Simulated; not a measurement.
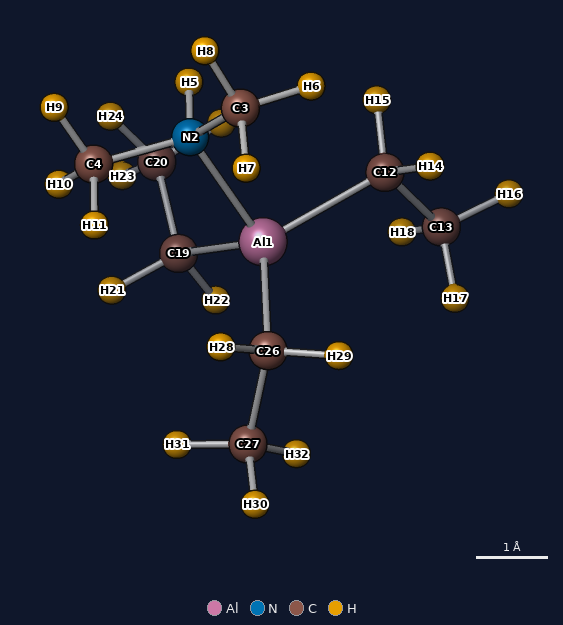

*The input geometry (ball-and-stick view, seen at a tilt; atoms are numbered from 1 in the order of the input). Sticks mark near contacts.*

## Geometry relaxation, with input and output: C$_{8}$H$_{22}$AlN (part 1 of 2)

C$_{8}$H$_{22}$AlN (Al(NHMe2)Et3), computed with RKS PBE-D4/def2-SVP.

The geometry: GFN2-xTB start. Figures and captions count atoms from 1; the log counts them from 0 in places.

**What the program printed**
```
Functional definition: PBE
  name "PBE"
  cite "Perdew, Burke & Ernzerhof, Phys. Rev. Lett. 77, 3865 (1996) doi:10.1103/PhysRevLett.77.3865"
  parent pbe
  parameter kappa = 0.804
  parameter beta = 0.06672455060314922
  exchange = pbe_x(kappa = kappa, mu = beta*pi^2/3)
  correlation = pbe_c(beta = beta)
these checks for a lower state are left out or cut short: stability, starts, cluster_reference, orbital_swaps, neighbouring_geometries, increment
2905 factors; their error is unknown
mean field evaluation 1: about -16679.5043 eV, gradient 1.2e2 eV
mean field evaluation 2: about -16625.5000 eV, gradient 1.8e2 eV
mean field evaluation 4: about -16714.9632 eV, gradient 9.8e0 eV
mean field evaluation 8: about -16715.1858 eV, gradient 2.6e-1 eV
mean field evaluation 16: about -16715.0537 eV, gradient 3.7e-4 eV
mean field -16715.05367734 eV, -614.2668927720 hartree, gradient 7.2e-6 eV, S^2 0.000000; 0 other end points of the search recorded, 0 dependent functions left out
the calculation of the forces begins
reference -16715.05372617 eV, -614.2668945665 hartree; 45, 45 occupied and 209, 209 virtual orbitals, 2905 factors
relax step   1: F+E_penalty+E_count = -16715.86589832 eV  Δ(F+E_penalty+E_count) = +0.000e0 eV  max|allowed force component| = 7.681e-1 eV/Å  Δτ_max = 0.0000 Å  (20 SCF iters, accepted)
these checks for a lower state are left out or cut short: stability, starts, cluster_reference, orbital_swaps, neighbouring_geometries, increment
2905 factors; their error is unknown
mean field -16715.25363339 eV, -614.2742410212 hartree, gradient 2.5e-6 eV, S^2 0.000000; 0 other end points of the search recorded, 0 dependent functions left out
[... from here on the field's lines of each further geometry are left out, up to the last ...]
relax step   2: F+E_penalty+E_count = -16716.06225383 eV  Δ(F+E_penalty+E_count) = -1.964e-1 eV  max|allowed force component| = 4.123e-1 eV/Å  Δτ_max = 0.0938 Å  (19 SCF iters, accepted)
relax step   3: F+E_penalty+E_count = -16716.08238532 eV  Δ(F+E_penalty+E_count) = -2.013e-2 eV  max|allowed force component| = 1.158e-1 eV/Å  Δτ_max = 0.0383 Å  (20 SCF iters, accepted)
relax step   4: F+E_penalty+E_count = -16716.08432367 eV  Δ(F+E_penalty+E_count) = -1.938e-3 eV  max|allowed force component| = 4.252e-2 eV/Å  Δτ_max = 0.0229 Å  (20 SCF iters, accepted)
relax step   5: F+E_penalty+E_count = -16716.08544667 eV  Δ(F+E_penalty+E_count) = -1.123e-3 eV  max|allowed force component| = 2.307e-2 eV/Å  Δτ_max = 0.0381 Å  (19 SCF iters, accepted)
relax step   6: F+E_penalty+E_count = -16716.08632630 eV  Δ(F+E_penalty+E_count) = -8.796e-4 eV  max|allowed force component| = 3.834e-2 eV/Å  Δτ_max = 0.0539 Å  (19 SCF iters, accepted)
relax step   7: F+E_penalty+E_count = -16716.08422735 eV  Δ(F+E_penalty+E_count) = +2.099e-3 eV  max|allowed force component| = 2.309e-1 eV/Å  Δτ_max = 0.1856 Å  (18 SCF iters, rejected (line search))
relax step   8: F+E_penalty+E_count = -16716.06742510 eV  Δ(F+E_penalty+E_count) = +1.890e-2 eV  max|allowed force component| = 5.886e-1 eV/Å  Δτ_max = 0.0405 Å  (19 SCF iters, rejected (line search))
relax step   9: F+E_penalty+E_count = -16716.08684833 eV  Δ(F+E_penalty+E_count) = -5.220e-4 eV  max|allowed force component| = 1.706e-2 eV/Å  Δτ_max = 0.0199 Å  (20 SCF iters, accepted)
relax step  10: F+E_penalty+E_count = -16716.08874409 eV  Δ(F+E_penalty+E_count) = -1.896e-3 eV  max|allowed force component| = 3.193e-2 eV/Å  Δτ_max = 0.0980 Å  (18 SCF iters, accepted)
relax step  11: F+E_penalty+E_count = -16716.08900833 eV  Δ(F+E_penalty+E_count) = -2.642e-4 eV  max|allowed force component| = 1.506e-1 eV/Å  Δτ_max = 0.1434 Å  (18 SCF iters, accepted)
relax step  12: F+E_penalty+E_count = -16716.09164677 eV  Δ(F+E_penalty+E_count) = -2.638e-3 eV  max|allowed force component| = 5.965e-2 eV/Å  Δτ_max = 0.0156 Å  (20 SCF iters, accepted)
relax step  13: F+E_penalty+E_count = -16716.09309360 eV  Δ(F+E_penalty+E_count) = -1.447e-3 eV  max|allowed force component| = 6.979e-3 eV/Å  Δτ_max = 0.0439 Å  (19 SCF iters, accepted)
relax step  14: F+E_penalty+E_count = -16716.09518926 eV  Δ(F+E_penalty+E_count) = -2.096e-3 eV  max|allowed force component| = 1.012e-1 eV/Å  Δτ_max = 0.1740 Å  (18 SCF iters, accepted)
relax step  15: F+E_penalty+E_count = -16716.09635101 eV  Δ(F+E_penalty+E_count) = -1.162e-3 eV  max|allowed force component| = 1.159e-1 eV/Å  Δτ_max = 0.1192 Å  (18 SCF iters, accepted)
the calculation of the forces begins
reference -16715.28716032 eV, -614.2754731133 hartree; 45, 45 occupied and 209, 209 virtual orbitals, 2905 factors
relax step  16: F+E_penalty+E_count = -16716.09836936 eV  Δ(F+E_penalty+E_count) = -2.018e-3 eV  max|allowed force component| = 4.918e-2 eV/Å  Δτ_max = 0.0241 Å  (20 SCF iters, accepted)
these checks for a lower state are left out or cut short: stability, starts, cluster_reference, orbital_swaps, neighbouring_geometries, increment
2905 factors; their error is unknown
mean field -16715.28871932 eV, -614.2755304054 hartree, gradient 2.8e-6 eV, S^2 0.000000; 0 other end points of the search recorded, 0 dependent functions left out
the calculation of the forces begins
reference -16715.28876850 eV, -614.2755322127 hartree; 45, 45 occupied and 209, 209 virtual orbitals, 2905 factors
relax step  17: F+E_penalty+E_count = -16716.09968359 eV  Δ(F+E_penalty+E_count) = -1.314e-3 eV  max|allowed force component| = 1.802e-2 eV/Å  Δτ_max = 0.0680 Å  (19 SCF iters, accepted)
```

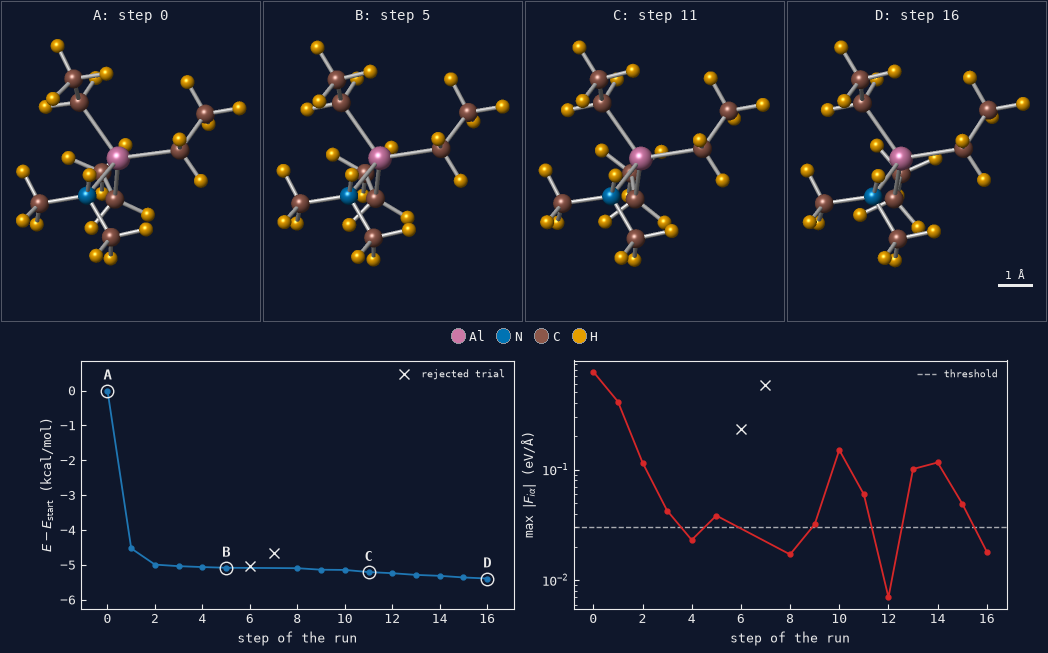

*Frames of the relaxation (ball-and-stick view, seen at a tilt) above the curves, on which the letters mark them (the first geometry is step 0 here and step 1 in the log).*

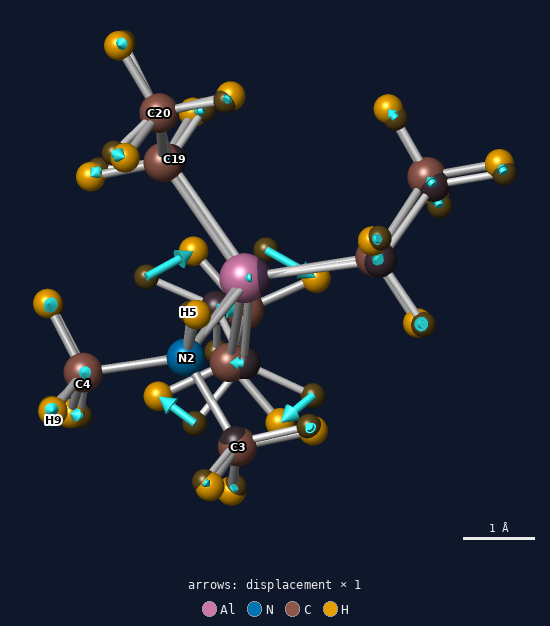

*Start (faint) and end (solid) with the displacements as teal arrows, at true length (ball-and-stick view, seen at a tilt). The two geometries are laid on each other by the best rigid fit.*

The largest moves after the best rigid fit, 0.82 Å, are those of H31 and H32. By element the largest moves are H 0.82 Å, C 0.40 Å, Al 0.10 Å, N 0.04 Å. Distances before and after: C20–H24 1.091 → 1.116 Å, C13–H16 1.092 → 1.113 Å, N2–C3 1.455 → 1.477 Å, Al1–C19 2.026 → 2.005 Å. Among the angles that change: Al1–C26–H28 116.6° → 111.0°, Al1–C12–H15 114.9° → 110.4°, Al1–C12–C13 108.4° → 112.6°. The energy falls by 5.39 kcal/mol in 16 geometry steps. Largest force component: 0.77 eV/Å at the start, 0.018 eV/Å at the end. The line search rejected the trial steps at points 6, 7 (counted from 0) and went back. (Atoms are counted from 1 in the order of the input.)

```
Total energy: -16716.09973277 eV, -614.3053346000 hartree
Atom 0 at    -0.032104    -0.111981    -0.251464 Å, force    -0.004460    -0.003213    -0.009399 eV/Å
Atom 1 at     0.167242    -0.053567     1.842853 Å, force     0.001992    -0.004926     0.014347 eV/Å
Atom 2 at     0.869520    -1.244188     2.361868 Å, force    -0.005179     0.008678    -0.004338 eV/Å
Atom 3 at    -1.112679     0.197320     2.533707 Å, force     0.008462    -0.002387    -0.006068 eV/Å
Atom 4 at     0.775623     0.767785     1.984530 Å, force    -0.001407     0.000375    -0.003406 eV/Å
Atom 5 at     1.842753    -1.349932     1.847403 Å, force     0.001914    -0.000276    -0.000002 eV/Å
Atom 6 at     0.262838    -2.143853     2.141605 Å, force     0.000317    -0.001364    -0.000322 eV/Å
Atom 7 at     1.034515    -1.184133     3.459837 Å, force     0.000758    -0.000148     0.001207 eV/Å
Atom 8 at    -0.981071     0.277626     3.634812 Å, force    -0.000939    -0.000470     0.000659 eV/Å
Atom 9 at    -1.562912     1.129960     2.146213 Å, force    -0.000604    -0.000390     0.001624 eV/Å
Atom 10 at    -1.807817    -0.636878     2.318000 Å, force    -0.001276     0.000221    -0.000113 eV/Å
Atom 11 at     1.901424    -0.175278    -0.793800 Å, force     0.002519    -0.000161    -0.004501 eV/Å
Atom 12 at     2.112351     0.189435    -2.275561 Å, force    -0.001379    -0.001024    -0.002338 eV/Å
Atom 13 at     2.332392    -1.185620    -0.601420 Å, force    -0.000798    -0.001070     0.000362 eV/Å
Atom 14 at     2.505421     0.520133    -0.161706 Å, force     0.000313     0.000248     0.001701 eV/Å
Atom 15 at     3.178903     0.167540    -2.593539 Å, force     0.000428     0.000470     0.002443 eV/Å
Atom 16 at     1.567591    -0.505655    -2.951143 Å, force     0.000874     0.000963     0.001406 eV/Å
Atom 17 at     1.732060     1.208404    -2.505177 Å, force    -0.000934     0.000761     0.000236 eV/Å
Atom 18 at    -0.900632     1.661518    -0.601221 Å, force    -0.001715     0.002805    -0.000609 eV/Å
Atom 19 at    -0.147061     2.876104    -0.033998 Å, force     0.003497     0.002356     0.001745 eV/Å
Atom 20 at    -1.962730     1.673931    -0.262514 Å, force     0.000833     0.000782     0.000107 eV/Å
Atom 21 at    -0.969783     1.764690    -1.709586 Å, force     0.000655     0.000995     0.003277 eV/Å
Atom 22 at    -0.596407     3.856683    -0.309660 Å, force     0.000310    -0.002148     0.002149 eV/Å
Atom 23 at    -0.106564     2.868243     1.080787 Å, force     0.000995     0.000166    -0.003772 eV/Å
Atom 24 at     0.909014     2.902649    -0.380988 Å, force    -0.004369    -0.000848     0.000628 eV/Å
Atom 25 at    -1.144823    -1.750241    -0.562845 Å, force    -0.013432    -0.013666    -0.006258 eV/Å
Atom 26 at    -1.720223    -1.806767    -1.992297 Å, force     0.011978     0.016173     0.003566 eV/Å
Atom 27 at    -1.987734    -1.805159     0.167214 Å, force     0.006172     0.004299    -0.012504 eV/Å
Atom 28 at    -0.539963    -2.668290    -0.373697 Å, force    -0.006345     0.012474    -0.001671 eV/Å
Atom 29 at    -2.339150    -2.711168    -2.186836 Å, force    -0.000936     0.000466     0.000121 eV/Å
Atom 30 at    -2.363531    -0.926043    -2.209844 Å, force     0.011772    -0.018025     0.003197 eV/Å
Atom 31 at    -0.916463    -1.803267    -2.761502 Å, force    -0.010016    -0.002117     0.016526 eV/Å
Dipole moment:     0.061639    -0.035885     1.033523 e Å
Checks for a lower state left out: stability, starts, cluster_reference, orbital_swaps, neighbouring_geometries, increment
```

**Trajectory as extended XYZ (Å, eV, eV/Å), 7 of the 17 frames kept, from step=1 to step=17**
```
32
Properties=species:S:1:pos:R:3:forces:R:3 step=1 energy=-16715.86590
Al    0.0558   -0.1333   -0.2932    0.0952  -0.0209   0.3461
N     0.1456   -0.0454    1.8060   -0.1026  -0.0569  -0.3504
C     0.8690   -1.1755    2.3695    0.0967   0.0684  -0.0402
C    -1.1688    0.1143    2.4101    0.0297   0.1150  -0.0203
H     0.6843    0.8013    1.9827    0.2890   0.4563   0.0099
H     1.8554   -1.2288    1.9152    0.6004  -0.0887  -0.2373
H     0.3314   -2.0900    2.1246   -0.2780  -0.5723  -0.1108
H     0.9707   -1.0999    3.4569    0.0409   0.0130   0.5800
H    -1.1117    0.2428    3.4958    0.0085   0.0443   0.5760
H    -1.6623    0.9763    1.9681   -0.3523   0.5137  -0.2257
H    -1.7653   -0.7687    2.1882   -0.3909  -0.5048  -0.1065
C     2.0362   -0.1749   -0.7037   -0.4390   0.1214  -0.3539
C     2.2253    0.0933   -2.2058   -0.0448  -0.1120   0.7148
H     2.5172   -1.1405   -0.4859    0.0369  -0.4470   0.2483
H     2.6385    0.5681   -0.1573    0.1037   0.3280   0.3666
H     3.2764    0.0709   -2.5006    0.5991   0.0066  -0.3266
H     1.6935   -0.6554   -2.7923   -0.2876  -0.4474  -0.5362
H     1.8195    1.0681   -2.4734   -0.2181   0.6445  -0.3182
C    -0.8475    1.6386   -0.6767    0.4214  -0.1383   0.1510
C    -0.1899    2.8876   -0.0648   -0.3044  -0.7681  -0.3778
H    -1.9215    1.6674   -0.4403   -0.4629  -0.2021   0.0906
H    -0.8195    1.7643   -1.7706   -0.0197  -0.0550  -0.4848
H    -0.6206    3.8073   -0.4654   -0.1837   0.6350  -0.1250
H    -0.3159    2.9119    1.0188   -0.0136   0.1188   0.7379
H     0.8783    2.8987   -0.2771    0.7408   0.1361  -0.0659
C    -0.9823   -1.8285   -0.6528    0.0222   0.4654  -0.3350
C    -2.0024   -1.6168   -1.7841    0.4751  -0.1464   0.5754
H    -1.5232   -2.2647    0.2007   -0.0993  -0.0633   0.5149
H    -0.2913   -2.6227   -0.9752    0.3876  -0.2758  -0.0108
H    -2.5260   -2.5400   -2.0402   -0.3827  -0.4966  -0.2648
H    -2.7455   -0.8749   -1.4961   -0.5517   0.4900   0.0640
H    -1.5037   -1.2507   -2.6807    0.1841   0.2393  -0.6855
32
Properties=species:S:1:pos:R:3:forces:R:3 step=4 energy=-16716.08432
Al    0.0571   -0.1301   -0.2858   -0.0035  -0.0037  -0.0155
N     0.1375   -0.0481    1.8161    0.0088   0.0005   0.0000
C     0.8811   -1.1864    2.3896    0.0176  -0.0236   0.0095
C    -1.1950    0.1258    2.4247   -0.0306   0.0070   0.0127
H     0.6826    0.8127    1.9803   -0.0061  -0.0055   0.0018
H     1.8908   -1.2312    1.9395   -0.0160   0.0040   0.0063
H     0.3502   -2.1264    2.1397    0.0066   0.0165   0.0016
H     0.9712   -1.1119    3.4961   -0.0048   0.0034  -0.0181
H    -1.1381    0.2316    3.5307    0.0060  -0.0041  -0.0193
H    -1.6834    1.0197    1.9929    0.0122  -0.0123   0.0081
H    -1.8190   -0.7572    2.1838    0.0115   0.0149   0.0012
C     2.0142   -0.1473   -0.7358    0.0114   0.0041  -0.0383
C     2.2511    0.1158   -2.2372   -0.0074  -0.0054   0.0345
H     2.4752   -1.1254   -0.4613   -0.0050   0.0105   0.0001
H     2.5727    0.6150   -0.1408   -0.0064  -0.0072  -0.0013
H     3.3252    0.1002   -2.5300   -0.0126   0.0015   0.0040
H     1.7396   -0.6420   -2.8711    0.0098   0.0125   0.0048
H     1.8497    1.1056   -2.5469    0.0072  -0.0123  -0.0005
C    -0.8405    1.6194   -0.6847    0.0160   0.0425   0.0220
C    -0.1654    2.8550   -0.0612   -0.0167  -0.0344  -0.0171
H    -1.9240    1.6003   -0.4214    0.0099  -0.0008  -0.0052
H    -0.8350    1.7256   -1.7952   -0.0033   0.0023   0.0089
H    -0.6157    3.8237   -0.3759    0.0066  -0.0152   0.0078
H    -0.2190    2.8481    1.0535    0.0083   0.0045  -0.0160
H     0.9150    2.9076   -0.3208   -0.0187   0.0018   0.0052
C    -0.9925   -1.8017   -0.6596   -0.0322  -0.0081  -0.0260
C    -2.0127   -1.6435   -1.8052    0.0289   0.0013   0.0236
H    -1.5280   -2.1611    0.2525    0.0063   0.0086  -0.0085
H    -0.2814   -2.6246   -0.9057   -0.0099   0.0078   0.0066
H    -2.5758   -2.5773   -2.0304    0.0061   0.0128   0.0033
H    -2.7665   -0.8588   -1.5771    0.0102  -0.0146  -0.0091
H    -1.5213   -1.3331   -2.7535   -0.0100  -0.0090   0.0130
```

Cost: the PBE-D4/def2-SVP relaxation behind this (32 atoms in its input) took 78 s (wall time) on 4 threads of Arm Neoverse V1. Launch command: `dft run in.yaml --threads 4 --pin off --events-out ev --progress --plain --max-ram 6963MiB`. The host was shared, and the program was a development build.
